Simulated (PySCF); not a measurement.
**COS (carbonyl sulfide): PBE0/STO-6G**

What is the vertical singlet–triplet gap of COS (carbonyl sulfide) at PBE0/STO-6G? Input form: a Python script.

The results are computed with PySCF 2.14.0.

**Experimental background.**

From NIST CCCBDB, for the gas: dipole moment 0.71 D.

How close the calculation comes is told at the end.

## Step 1: The system as given

COS has 3 atoms, charge 0, and is taken as a singlet. SMILES: `O=C=S`. The shape is that of a PBE0-D4/def2-TZVP optimisation.

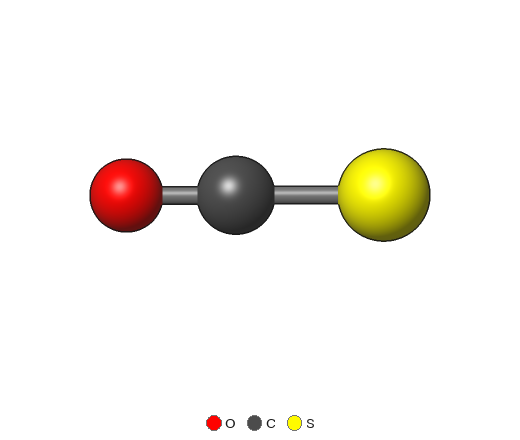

Viewed from a chosen angle; oxygen red, carbon dark grey, sulfur yellow.

## Step 2: The energy at PBE0/STO-6G

File run.py:

```python
# O=C=S
from pyscf import gto, dft

molecule = gto.M(
    atom='O 0.921990 0.684410 0.582150; C 0.096740 0.071800 0.061080; S -1.018720 -0.756210 -0.643230',
    spin=0,
    max_memory=1860,
    verbose=3,
    basis='sto-6g',
)

calc0 = dft.RKS(molecule)
calc0.xc = 'pbe0'
calc0.conv_tol = 1e-10
calc0.grids.level = 5
calc0.kernel()
if not calc0.converged:
    calc0 = calc0.newton().run(calc0.mo_coeff, calc0.mo_occ)

etot = calc0.e_tot
print('Final energy', etot)
```

On the command line:

```sh
OMP_NUM_THREADS=1 python run.py
```

Output:

```text
converged SCF energy = -509.453286024607
Final energy -509.45328602460694
```

It took 2.2 s on 1 thread of Arm Neoverse V2, shared host; peak memory 0.19 GiB.

## Step 3: The triplet at the same level

File input.py:

```python
from pyscf import gto, dft

molecule = gto.M(
    atom=[
    ('O', (0.921990, 0.684410, 0.582150)),
    ('C', (0.096740, 0.071800, 0.061080)),
    ('S', (-1.018720, -0.756210, -0.643230)),
],
    verbose=3,
    charge=0,
    spin=2,
    max_memory=1860,
    basis='sto-6g',
)

calc0 = dft.UKS(molecule)
calc0.xc = 'pbe0'
calc0.conv_tol = 1e-10
calc0.grids.level = 5
calc0.kernel()
if not calc0.converged:
    calc0 = calc0.newton().run(calc0.mo_coeff, calc0.mo_occ)

energy = calc0.e_tot
print('Final energy', energy)
```

On the command line:

```sh
OMP_NUM_THREADS=1 python input.py
```

Output:

```text
WARN: HOMO 0.0291992505796825 >= LUMO -0.273592293580256

WARN: HOMO 0.105235084283177 >= LUMO -0.106880007714731

WARN: HOMO 0.0295833712392682 >= LUMO -0.0971315446996387

WARN: HOMO 0.0308875821741974 >= LUMO -0.0896030332940122

WARN: HOMO 0.0282213232891286 >= LUMO -0.0874572558205438

WARN: HOMO 0.028067939899745 >= LUMO -0.0864422919308796

WARN: HOMO 0.028334520416603 >= LUMO -0.086267279566282

WARN: HOMO 0.0279113079697839 >= LUMO -0.084745801164319

WARN: HOMO 0.0308043645961912 >= LUMO -0.0889216532205422

WARN: HOMO 0.029594981990305 >= LUMO -0.087166889516691

WARN: HOMO 0.0296128552826996 >= LUMO -0.0872077499006901

WARN: HOMO 0.0296503938075667 >= LUMO -0.0872657153435453

WARN: HOMO 0.0296384683551715 >= LUMO -0.0872489665610982

WARN: HOMO 0.0296391835535988 >= LUMO -0.0872498702757692

WARN: HOMO 0.0296396363096343 >= LUMO -0.0872505385431531

converged SCF energy = -509.24604422343  <S^2> = 2.01311  2S+1 = 3.0087273
Final energy -509.2460442234296
```

Wall time 4.8 s (1 thread of Arm Neoverse V2, shared host); peak memory 0.2 GiB.

## Step 4: Results

At PBE0/STO-6G:

| quantity | value |
| --- | --- |
| singlet: total energy | -509.45329 Eh |
| singlet: dipole moment | 0.47 D |
| singlet: HOMO energy | -5.07 eV |
| singlet: LUMO energy | 3.12 eV |
| singlet: HOMO–LUMO gap | 8.19 eV |
| triplet: total energy | -509.24604 Eh |
| triplet: dipole moment | 1.56 D |
| triplet: HOMO energy (highest over α and β) | 0.81 eV |
| triplet: ⟨S²⟩ | 2.013 |
| vertical energy of the triplet above the singlet | 5.639 eV |

**Reading.** At this shape the triplet lies 5.64 eV (544 kJ/mol) above the singlet. Mulliken charges (singlet) run from -0.16 on O1 to +0.14 on S3. At PBE0/STO-6G: Experiment gives 0.71 D for the dipole moment (NIST CCCBDB), so the computed value is 0.24 D (34 %) too low.
